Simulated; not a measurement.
# GeHO (doublet): PBE, BLYP, r2SCAN, B97M-V, PBE0, B3LYP, wB97M-V over vertical spin and charge gaps, def2-QZVPP

How well do these functionals follow the top wave-function level for GeHO (doublet) over vertical spin and charge gaps?

Computed with an electronic-structure code, Gaussian basis. Level: def2-QZVPP, all electrons in the functionals.

The runs, in order: PBE, BLYP, r2SCAN, B97M-V, PBE0, B3LYP, wB97M-V, at charge 0, doublet; charge 0, quartet; charge 1, singlet; charge 1, triplet.

8 further runs of the same task are left out: 8 set aside as unsound or not needed.

## (1) The geometry

The geometry is a PBE0/def2-TZVP stationary point (not a proven minimum). No spin-orbit coupling is included. The filled d shell of Ge may be among the frozen orbitals whatever the setting's name suggests; the logs give the count.

3 atoms, charge 0, spin multiplicity 2.

Atoms are counted from 1 here; the program's logs count them from 0.

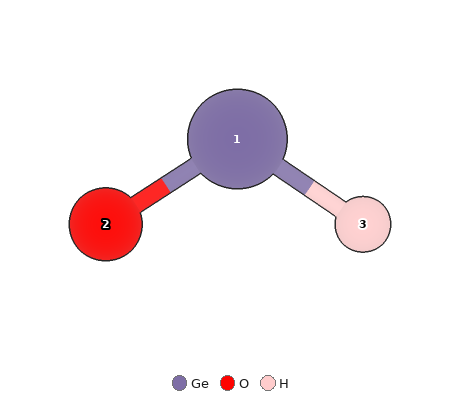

The geometry (germanium purple, oxygen red, hydrogen pink); atoms are numbered from 1 in the order of the file.

Geometry (Å):

```xyz
3
GeHO
Ge    0.00000   -0.04052    0.28536
O     0.00000    0.09728   -1.36030
H     0.00000    1.37571    1.02744
```

No dispersion term is added; B97M-V, wB97M-V hold VV10 nonlocal correlation. B3LYP takes the VWN-RPA correlation.

The geometry shown and the zero of energy belong to the point charge 0, doublet. The yardstick, RCCSD(T), and other wave-function levels (R restricted, U unrestricted, valence and pair active spaces) come from earlier runs.

## (2) PBE, charge 0, doublet

in.yaml reads:

```yaml
crystal:
  periodic: [false, false, false]
  atoms:
    - {symbol: Ge, position_ang: [0.000000, -0.040516, 0.285357]}
    - {symbol: O, position_ang: [0.000000, 0.097280, -1.360296]}
    - {symbol: H, position_ang: [0.000000, 1.375714, 1.027442]}
basis:
  gaussian: {orbitals: "def2-QZVPP.json"}
magnetization: {spin_polarized: true, initial_magnetization: 1}
hamiltonian: {xc: {name: PBE}}
output: {orbitals: {seedname: orbitals}}
```

Run with:

```bash
> dft run in.yaml --threads 2 --pin off --events-out ev --progress --plain --max-ram 24576MiB --backend cuda --devices 0, --max-vram 18GiB
```

The log of the run, shortened:

```text
Functional definition: PBE
  name "PBE"
  cite "Perdew, Burke & Ernzerhof, Phys. Rev. Lett. 77, 3865 (1996) doi:10.1103/PhysRevLett.77.3865"
  parent pbe
[...]
745 factors; their error is unknown
[...]
mean field -58571.64093399 eV, -2152.4681030401 hartree, gradient 6.0e-5 eV, S^2 0.754278; 0 other end points of the search recorded, 0 dependent functions left out
reference -58571.64096885 eV, -2152.4681043211 hartree; 21, 20 occupied and 155, 156 virtual orbitals, 745 factors
Total energy: -58571.64096885 eV, -2152.4681043211 hartree
```

Wall time 4.5 s (1 × H100 (card shared with other runs) with 2 threads of AMD EPYC 7R13, shared host); peak host memory 0.78 GiB.

From the report: ⟨S²⟩ of the determinant 0.754 (pure doublet: 0.75).

## (3) PBE, charge 0, quartet

Edit in.yaml of step 2 so:

```diff
@@ -8,3 +8,3 @@
   gaussian: {orbitals: "def2-QZVPP.json"}
-magnetization: {spin_polarized: true, initial_magnetization: 1}
+magnetization: {spin_polarized: true, initial_magnetization: 3}
 hamiltonian: {xc: {name: PBE}}
```

The command is unchanged.

The log of the run, shortened:

```text
Functional definition: PBE
  name "PBE"
  cite "Perdew, Burke & Ernzerhof, Phys. Rev. Lett. 77, 3865 (1996) doi:10.1103/PhysRevLett.77.3865"
  parent pbe
[...]
745 factors; their error is unknown
[...]
mean field -58567.81146194 eV, -2152.3273725379 hartree, gradient 3.6e-6 eV, S^2 3.754139; 7 other end points of the search recorded, 0 dependent functions left out
reference -58567.81150012 eV, -2152.3273739409 hartree; 22, 19 occupied and 154, 157 virtual orbitals, 745 factors
Total energy: -58567.81150012 eV, -2152.3273739409 hartree
```

Run time: 13 s. Hardware: 1 × H100 (card shared with other runs) with 2 threads of AMD EPYC 7R13, shared host; peak host memory 0.8 GiB.

From the report: ⟨S²⟩ of the determinant 3.754 (pure quartet: 3.75).

From charge 0, doublet: +3.829 eV.

## (4) PBE, charge 1, singlet

Edit in.yaml of step 3 so:

```diff
@@ -8,3 +8,4 @@
   gaussian: {orbitals: "def2-QZVPP.json"}
-magnetization: {spin_polarized: true, initial_magnetization: 3}
+total_charge: 1
+magnetization: {spin_polarized: true, initial_magnetization: 0}
 hamiltonian: {xc: {name: PBE}}
```

Launched as before.

The log of the run, shortened:

```text
Functional definition: PBE
  name "PBE"
  cite "Perdew, Burke & Ernzerhof, Phys. Rev. Lett. 77, 3865 (1996) doi:10.1103/PhysRevLett.77.3865"
  parent pbe
[...]
745 factors; their error is unknown
[...]
mean field -58561.96045292 eV, -2152.1123519222 hartree, gradient 2.7e-6 eV, S^2 0.000000; 6 other end points of the search recorded, 0 dependent functions left out
reference -58561.96048665 eV, -2152.1123531619 hartree; 20, 20 occupied and 156, 156 virtual orbitals, 745 factors
Total energy: -58561.96048665 eV, -2152.1123531619 hartree
```

Run time: 13 s. Hardware: 1 × H100 (card shared with other runs) with 2 threads of AMD EPYC 7R13, shared host; peak host memory 0.81 GiB.

From the report: ⟨S²⟩ of the determinant 0.000 (pure singlet: 0.00).

From charge 0, doublet: +9.680 eV.

## (5) PBE, charge 1, triplet

Edit in.yaml of step 4 so:

```diff
@@ -9,3 +9,3 @@
 total_charge: 1
-magnetization: {spin_polarized: true, initial_magnetization: 0}
+magnetization: {spin_polarized: true, initial_magnetization: 2}
 hamiltonian: {xc: {name: PBE}}
```

Launched as before.

The log of the run, shortened:

```text
Functional definition: PBE
  name "PBE"
  cite "Perdew, Burke & Ernzerhof, Phys. Rev. Lett. 77, 3865 (1996) doi:10.1103/PhysRevLett.77.3865"
  parent pbe
[...]
745 factors; their error is unknown
[...]
mean field -58560.59034881 eV, -2152.0620015251 hartree, gradient 7.5e-6 eV, S^2 2.006043; 7 other end points of the search recorded, 0 dependent functions left out
reference -58560.59038528 eV, -2152.0620028652 hartree; 21, 19 occupied and 155, 157 virtual orbitals, 745 factors
Total energy: -58560.59038528 eV, -2152.0620028652 hartree
```

Run time: 9 s. Hardware: 1 × H100 (card shared with other runs) with 2 threads of AMD EPYC 7R13, shared host; peak host memory 0.79 GiB.

From the report: ⟨S²⟩ of the determinant 2.006 (pure triplet: 2.00).

From charge 0, doublet: +11.051 eV.

## (6) BLYP, charge 0, doublet

Edit in.yaml of step 5 so:

```diff
@@ -8,5 +8,3 @@
   gaussian: {orbitals: "def2-QZVPP.json"}
-total_charge: 1
-magnetization: {spin_polarized: true, initial_magnetization: 2}
-hamiltonian: {xc: {name: PBE}}
-output: {orbitals: {seedname: orbitals}}
+magnetization: {spin_polarized: true, initial_magnetization: 1}
+hamiltonian: {xc: {name: BLYP}}
```

Same command.

The log of the run, shortened:

```text
Functional definition: BLYP
  name "BLYP"
  cite "Becke, Phys. Rev. A 38, 3098 (1988) doi:10.1103/PhysRevA.38.3098"
  cite "Lee, Yang & Parr, Phys. Rev. B 37, 785 (1988) doi:10.1103/PhysRevB.37.785"
[...]
745 factors; their error is unknown
[...]
mean field -58583.91524599 eV, -2152.9191756861 hartree, gradient 1.3e-5 eV, S^2 0.754502; 0 other end points of the search recorded, 0 dependent functions left out
reference -58583.91551615 eV, -2152.9191856142 hartree; 21, 20 occupied and 155, 156 virtual orbitals, 745 factors
Total energy: -58583.91551615 eV, -2152.9191856142 hartree
```

Run time: 7.5 s. Hardware: 1 × H100 (card shared with other runs) with 2 threads of AMD EPYC 7R13, shared host; peak host memory 0.77 GiB.

From the report: ⟨S²⟩ of the determinant 0.755 (pure doublet: 0.75).

## (7) BLYP, charge 0, quartet

Edit in.yaml of step 6 so:

```diff
@@ -8,3 +8,3 @@
   gaussian: {orbitals: "def2-QZVPP.json"}
-magnetization: {spin_polarized: true, initial_magnetization: 1}
+magnetization: {spin_polarized: true, initial_magnetization: 3}
 hamiltonian: {xc: {name: BLYP}}
```

Launched as before.

The log of the run, shortened:

```text
Functional definition: BLYP
  name "BLYP"
  cite "Becke, Phys. Rev. A 38, 3098 (1988) doi:10.1103/PhysRevA.38.3098"
  cite "Lee, Yang & Parr, Phys. Rev. B 37, 785 (1988) doi:10.1103/PhysRevB.37.785"
[...]
745 factors; their error is unknown
[...]
mean field -58579.94426730 eV, -2152.7732449109 hartree, gradient 6.5e-6 eV, S^2 3.754764; 7 other end points of the search recorded, 0 dependent functions left out
reference -58579.94453743 eV, -2152.7732548381 hartree; 22, 19 occupied and 154, 157 virtual orbitals, 745 factors
Total energy: -58579.94453743 eV, -2152.7732548381 hartree
```

Wall time 19 s (1 × H100 (card shared with other runs) with 2 threads of AMD EPYC 7R13, shared host); peak host memory 0.79 GiB.

From the report: ⟨S²⟩ of the determinant 3.755 (pure quartet: 3.75).

From charge 0, doublet: +3.971 eV.

## (8) BLYP, charge 1, singlet

Edit in.yaml of step 7 so:

```diff
@@ -8,3 +8,4 @@
   gaussian: {orbitals: "def2-QZVPP.json"}
-magnetization: {spin_polarized: true, initial_magnetization: 3}
+total_charge: 1
+magnetization: {spin_polarized: true, initial_magnetization: 0}
 hamiltonian: {xc: {name: BLYP}}
```

Same command.

The log of the run, shortened:

```text
Functional definition: BLYP
  name "BLYP"
  cite "Becke, Phys. Rev. A 38, 3098 (1988) doi:10.1103/PhysRevA.38.3098"
  cite "Lee, Yang & Parr, Phys. Rev. B 37, 785 (1988) doi:10.1103/PhysRevB.37.785"
[...]
745 factors; their error is unknown
[...]
mean field -58574.30042264 eV, -2152.5658374453 hartree, gradient 1.7e-6 eV, S^2 0.000000; 7 other end points of the search recorded, 0 dependent functions left out
reference -58574.30067690 eV, -2152.5658467892 hartree; 20, 20 occupied and 156, 156 virtual orbitals, 745 factors
Total energy: -58574.30067690 eV, -2152.5658467892 hartree
```

Wall time 21 s (1 × H100 (card shared with other runs) with 2 threads of AMD EPYC 7R13, shared host); peak host memory 0.81 GiB.

From the report: ⟨S²⟩ of the determinant 0.000 (pure singlet: 0.00).

From charge 0, doublet: +9.615 eV.

## (9) BLYP, charge 1, triplet

Edit in.yaml of step 8 so:

```diff
@@ -9,3 +9,3 @@
 total_charge: 1
-magnetization: {spin_polarized: true, initial_magnetization: 0}
+magnetization: {spin_polarized: true, initial_magnetization: 2}
 hamiltonian: {xc: {name: BLYP}}
```

Launched as before.

The log of the run, shortened:

```text
Functional definition: BLYP
  name "BLYP"
  cite "Becke, Phys. Rev. A 38, 3098 (1988) doi:10.1103/PhysRevA.38.3098"
  cite "Lee, Yang & Parr, Phys. Rev. B 37, 785 (1988) doi:10.1103/PhysRevB.37.785"
[...]
745 factors; their error is unknown
[...]
mean field -58572.91993616 eV, -2152.5151055029 hartree, gradient 1.2e-5 eV, S^2 2.006752; 7 other end points of the search recorded, 0 dependent functions left out
reference -58572.92019581 eV, -2152.5151150448 hartree; 21, 19 occupied and 155, 157 virtual orbitals, 745 factors
Total energy: -58572.92019581 eV, -2152.5151150448 hartree
```

Run time: 7.5 s. Hardware: 1 × H100 (card shared with other runs) with 2 threads of AMD EPYC 7R13, shared host; peak host memory 0.79 GiB.

From the report: ⟨S²⟩ of the determinant 2.007 (pure triplet: 2.00).

From charge 0, doublet: +10.995 eV.

## (10) r2SCAN, charge 0, doublet

Edit in.yaml of step 9 so:

```diff
@@ -8,4 +8,3 @@
   gaussian: {orbitals: "def2-QZVPP.json"}
-total_charge: 1
-magnetization: {spin_polarized: true, initial_magnetization: 2}
-hamiltonian: {xc: {name: BLYP}}
+magnetization: {spin_polarized: true, initial_magnetization: 1}
+hamiltonian: {xc: {name: r2SCAN}}
```

Same command.

The log of the run, shortened:

```text
Functional definition: r2SCAN
  name "r2SCAN"
  cite "Furness, Kaplan, Ning, Perdew & Sun, J. Phys. Chem. Lett. 11, 8208 (2020) doi:10.1021/acs.jpclett.0c02405"
  cite "Furness, Kaplan, Ning, Perdew & Sun, J. Phys. Chem. Lett. 11, 9248 (2020) doi:10.1021/acs.jpclett.0c03077"
  parent r2scan
[...]
745 factors; their error is unknown
[...]
mean field -58580.80515285 eV, -2152.8048818713 hartree, gradient 3.8e-5 eV, S^2 0.761906; 0 other end points of the search recorded, 0 dependent functions left out
reference -58580.80516642 eV, -2152.8048823699 hartree; 21, 20 occupied and 155, 156 virtual orbitals, 745 factors
Total energy: -58580.80516642 eV, -2152.8048823699 hartree
```

Wall time 5 s (1 × H100 (card shared with other runs) with 2 threads of AMD EPYC 7R13, shared host); peak host memory 0.8 GiB.

From the report: ⟨S²⟩ of the determinant 0.762 (pure doublet: 0.75).

## (11) r2SCAN, charge 0, quartet

Edit in.yaml of step 10 so:

```diff
@@ -8,3 +8,3 @@
   gaussian: {orbitals: "def2-QZVPP.json"}
-magnetization: {spin_polarized: true, initial_magnetization: 1}
+magnetization: {spin_polarized: true, initial_magnetization: 3}
 hamiltonian: {xc: {name: r2SCAN}}
```

Same command.

The log of the run, shortened:

```text
Functional definition: r2SCAN
  name "r2SCAN"
  cite "Furness, Kaplan, Ning, Perdew & Sun, J. Phys. Chem. Lett. 11, 8208 (2020) doi:10.1021/acs.jpclett.0c02405"
  cite "Furness, Kaplan, Ning, Perdew & Sun, J. Phys. Chem. Lett. 11, 9248 (2020) doi:10.1021/acs.jpclett.0c03077"
  parent r2scan
[...]
745 factors; their error is unknown
[...]
mean field -58577.40047289 eV, -2152.6797621906 hartree, gradient 9.6e-6 eV, S^2 3.758862; 4 other end points of the search recorded, 0 dependent functions left out
reference -58577.40048769 eV, -2152.6797627346 hartree; 22, 19 occupied and 154, 157 virtual orbitals, 745 factors
Total energy: -58577.40048769 eV, -2152.6797627346 hartree
```

Run time: 22 s. Hardware: 1 × H100 (card shared with other runs) with 2 threads of AMD EPYC 7R13, shared host; peak host memory 0.82 GiB.

From the report: ⟨S²⟩ of the determinant 3.759 (pure quartet: 3.75).

From charge 0, doublet: +3.405 eV.

## (12) r2SCAN, charge 1, singlet

Edit in.yaml of step 11 so:

```diff
@@ -8,3 +8,4 @@
   gaussian: {orbitals: "def2-QZVPP.json"}
-magnetization: {spin_polarized: true, initial_magnetization: 3}
+total_charge: 1
+magnetization: {spin_polarized: true, initial_magnetization: 0}
 hamiltonian: {xc: {name: r2SCAN}}
```

The command is unchanged.

The log of the run, shortened:

```text
Functional definition: r2SCAN
  name "r2SCAN"
  cite "Furness, Kaplan, Ning, Perdew & Sun, J. Phys. Chem. Lett. 11, 8208 (2020) doi:10.1021/acs.jpclett.0c02405"
  cite "Furness, Kaplan, Ning, Perdew & Sun, J. Phys. Chem. Lett. 11, 9248 (2020) doi:10.1021/acs.jpclett.0c03077"
  parent r2scan
[...]
745 factors; their error is unknown
[...]
mean field -58570.92974305 eV, -2152.4419672551 hartree, gradient 2.3e-5 eV, S^2 0.355103; 4 other end points of the search recorded, 0 dependent functions left out
reference -58570.92975564 eV, -2152.4419677178 hartree; 20, 20 occupied and 156, 156 virtual orbitals, 745 factors
Total energy: -58570.92975564 eV, -2152.4419677178 hartree
```

It took 10 s on 1 × H100 (card shared with other runs) with 2 threads of AMD EPYC 7R13, shared host; peak host memory 0.83 GiB.

From the report: ⟨S²⟩ of the determinant 0.355 (pure singlet: 0.00).

From charge 0, doublet: +9.875 eV.

## (13) r2SCAN, charge 1, triplet

Edit in.yaml of step 12 so:

```diff
@@ -9,3 +9,3 @@
 total_charge: 1
-magnetization: {spin_polarized: true, initial_magnetization: 0}
+magnetization: {spin_polarized: true, initial_magnetization: 2}
 hamiltonian: {xc: {name: r2SCAN}}
```

The command is unchanged.

The log of the run, shortened:

```text
Functional definition: r2SCAN
  name "r2SCAN"
  cite "Furness, Kaplan, Ning, Perdew & Sun, J. Phys. Chem. Lett. 11, 8208 (2020) doi:10.1021/acs.jpclett.0c02405"
  cite "Furness, Kaplan, Ning, Perdew & Sun, J. Phys. Chem. Lett. 11, 9248 (2020) doi:10.1021/acs.jpclett.0c03077"
  parent r2scan
[...]
745 factors; their error is unknown
[...]
mean field -58569.99634135 eV, -2152.4076653751 hartree, gradient 9.3e-6 eV, S^2 2.013247; 3 other end points of the search recorded, 0 dependent functions left out
reference -58569.99635442 eV, -2152.4076658555 hartree; 21, 19 occupied and 155, 157 virtual orbitals, 745 factors
Total energy: -58569.99635442 eV, -2152.4076658555 hartree
```

Wall time 7.5 s (1 × H100 (card shared with other runs) with 2 threads of AMD EPYC 7R13, shared host); peak host memory 0.82 GiB.

From the report: ⟨S²⟩ of the determinant 2.013 (pure triplet: 2.00).

From charge 0, doublet: +10.809 eV.

## (14) B97M-V, charge 0, doublet

Edit in.yaml of step 13 so:

```diff
@@ -8,4 +8,3 @@
   gaussian: {orbitals: "def2-QZVPP.json"}
-total_charge: 1
-magnetization: {spin_polarized: true, initial_magnetization: 2}
-hamiltonian: {xc: {name: r2SCAN}}
+magnetization: {spin_polarized: true, initial_magnetization: 1}
+hamiltonian: {xc: {name: B97M-V}}
```

Same command.

The log of the run, shortened:

```text
Functional definition: B97M-V
  name "B97M-V"
  cite "Mardirossian & Head-Gordon, J. Chem. Phys. 142, 074111 (2015) doi:10.1063/1.4907719"
  cite "Becke, J. Chem. Phys. 107, 8554 (1997) doi:10.1063/1.475007"
  cite "Vydrov & Van Voorhis, J. Chem. Phys. 133, 244103 (2010) doi:10.1063/1.3521275"
  # Of w^i u^j: cxij and so on, Table III.
[...]
  gx(w, u) = cx00 + cx01*u + cx02*u^2 + (cx10 + cx11*u)*w
[...]
  gos(w, u) = cos00 + cos01*u + cos03*u^3 + cos10*w + cos32*w^3*u^2
[...]
      + integral(e_c_pw_mod_opposite_spin*gos(b97_w_opposite, b97_u_opposite)) + vv10(b, c)
745 factors; their error is unknown
[...]
mean field -58570.73227574 eV, -2152.4347104654 hartree, gradient 3.1e-5 eV, S^2 0.757441; 0 other end points of the search recorded, 0 dependent functions left out
reference -58570.73232552 eV, -2152.4347122944 hartree; 21, 20 occupied and 155, 156 virtual orbitals, 745 factors
Total energy: -58570.73232552 eV, -2152.4347122944 hartree
```

Wall time 7 s (1 × H100 (card shared with other runs) with 2 threads of AMD EPYC 7R13, shared host); peak host memory 0.83 GiB.

From the report: ⟨S²⟩ of the determinant 0.757 (pure doublet: 0.75).

## (15) B97M-V, charge 0, quartet

Edit in.yaml of step 14 so:

```diff
@@ -8,3 +8,3 @@
   gaussian: {orbitals: "def2-QZVPP.json"}
-magnetization: {spin_polarized: true, initial_magnetization: 1}
+magnetization: {spin_polarized: true, initial_magnetization: 3}
 hamiltonian: {xc: {name: B97M-V}}
```

The command is unchanged.

The log of the run, shortened:

```text
Functional definition: B97M-V
  name "B97M-V"
  cite "Mardirossian & Head-Gordon, J. Chem. Phys. 142, 074111 (2015) doi:10.1063/1.4907719"
  cite "Becke, J. Chem. Phys. 107, 8554 (1997) doi:10.1063/1.475007"
  cite "Vydrov & Van Voorhis, J. Chem. Phys. 133, 244103 (2010) doi:10.1063/1.3521275"
  # Of w^i u^j: cxij and so on, Table III.
[...]
  gx(w, u) = cx00 + cx01*u + cx02*u^2 + (cx10 + cx11*u)*w
[...]
  gos(w, u) = cos00 + cos01*u + cos03*u^3 + cos10*w + cos32*w^3*u^2
[...]
      + integral(e_c_pw_mod_opposite_spin*gos(b97_w_opposite, b97_u_opposite)) + vv10(b, c)
745 factors; their error is unknown
[...]
mean field -58567.15739013 eV, -2152.3033358423 hartree, gradient 4.1e-6 eV, S^2 3.756669; 4 other end points of the search recorded, 0 dependent functions left out
reference -58567.15744426 eV, -2152.3033378316 hartree; 22, 19 occupied and 154, 157 virtual orbitals, 745 factors
Total energy: -58567.15744426 eV, -2152.3033378316 hartree
```

It took 26 s on 1 × H100 (card shared with other runs) with 2 threads of AMD EPYC 7R13, shared host; peak host memory 0.87 GiB.

From the report: ⟨S²⟩ of the determinant 3.757 (pure quartet: 3.75).

From charge 0, doublet: +3.575 eV.

## (16) B97M-V, charge 1, singlet

Edit in.yaml of step 15 so:

```diff
@@ -8,3 +8,4 @@
   gaussian: {orbitals: "def2-QZVPP.json"}
-magnetization: {spin_polarized: true, initial_magnetization: 3}
+total_charge: 1
+magnetization: {spin_polarized: true, initial_magnetization: 0}
 hamiltonian: {xc: {name: B97M-V}}
```

Same command.

The log of the run, shortened:

```text
Functional definition: B97M-V
  name "B97M-V"
  cite "Mardirossian & Head-Gordon, J. Chem. Phys. 142, 074111 (2015) doi:10.1063/1.4907719"
  cite "Becke, J. Chem. Phys. 107, 8554 (1997) doi:10.1063/1.475007"
  cite "Vydrov & Van Voorhis, J. Chem. Phys. 133, 244103 (2010) doi:10.1063/1.3521275"
  # Of w^i u^j: cxij and so on, Table III.
[...]
  gx(w, u) = cx00 + cx01*u + cx02*u^2 + (cx10 + cx11*u)*w
[...]
  gos(w, u) = cos00 + cos01*u + cos03*u^3 + cos10*w + cos32*w^3*u^2
[...]
      + integral(e_c_pw_mod_opposite_spin*gos(b97_w_opposite, b97_u_opposite)) + vv10(b, c)
745 factors; their error is unknown
[...]
mean field -58560.93209459 eV, -2152.0745604506 hartree, gradient 2.5e-5 eV, S^2 0.170019; 5 other end points of the search recorded, 0 dependent functions left out
reference -58560.93214503 eV, -2152.0745623044 hartree; 20, 20 occupied and 156, 156 virtual orbitals, 745 factors
Total energy: -58560.93214503 eV, -2152.0745623044 hartree
```

It took 16 s on 1 × H100 (card shared with other runs) with 2 threads of AMD EPYC 7R13, shared host; peak host memory 0.87 GiB.

From the report: ⟨S²⟩ of the determinant 0.170 (pure singlet: 0.00).

From charge 0, doublet: +9.800 eV.

## (17) B97M-V, charge 1, triplet

Edit in.yaml of step 16 so:

```diff
@@ -9,3 +9,3 @@
 total_charge: 1
-magnetization: {spin_polarized: true, initial_magnetization: 0}
+magnetization: {spin_polarized: true, initial_magnetization: 2}
 hamiltonian: {xc: {name: B97M-V}}
```

The command is unchanged.

The log of the run, shortened:

```text
Functional definition: B97M-V
  name "B97M-V"
  cite "Mardirossian & Head-Gordon, J. Chem. Phys. 142, 074111 (2015) doi:10.1063/1.4907719"
  cite "Becke, J. Chem. Phys. 107, 8554 (1997) doi:10.1063/1.475007"
  cite "Vydrov & Van Voorhis, J. Chem. Phys. 133, 244103 (2010) doi:10.1063/1.3521275"
  # Of w^i u^j: cxij and so on, Table III.
[...]
  gx(w, u) = cx00 + cx01*u + cx02*u^2 + (cx10 + cx11*u)*w
[...]
  gos(w, u) = cos00 + cos01*u + cos03*u^3 + cos10*w + cos32*w^3*u^2
[...]
      + integral(e_c_pw_mod_opposite_spin*gos(b97_w_opposite, b97_u_opposite)) + vv10(b, c)
745 factors; their error is unknown
[...]
mean field -58559.94107084 eV, -2152.0381409997 hartree, gradient 6.7e-6 eV, S^2 2.008786; 1 other end points of the search recorded, 0 dependent functions left out
reference -58559.94112323 eV, -2152.0381429249 hartree; 21, 19 occupied and 155, 157 virtual orbitals, 745 factors
Total energy: -58559.94112323 eV, -2152.0381429249 hartree
```

Wall time 9.5 s (1 × H100 (card shared with other runs) with 2 threads of AMD EPYC 7R13, shared host); peak host memory 0.87 GiB.

From the report: ⟨S²⟩ of the determinant 2.009 (pure triplet: 2.00).

From charge 0, doublet: +10.791 eV.

(Part 1 of 2 ends here.)
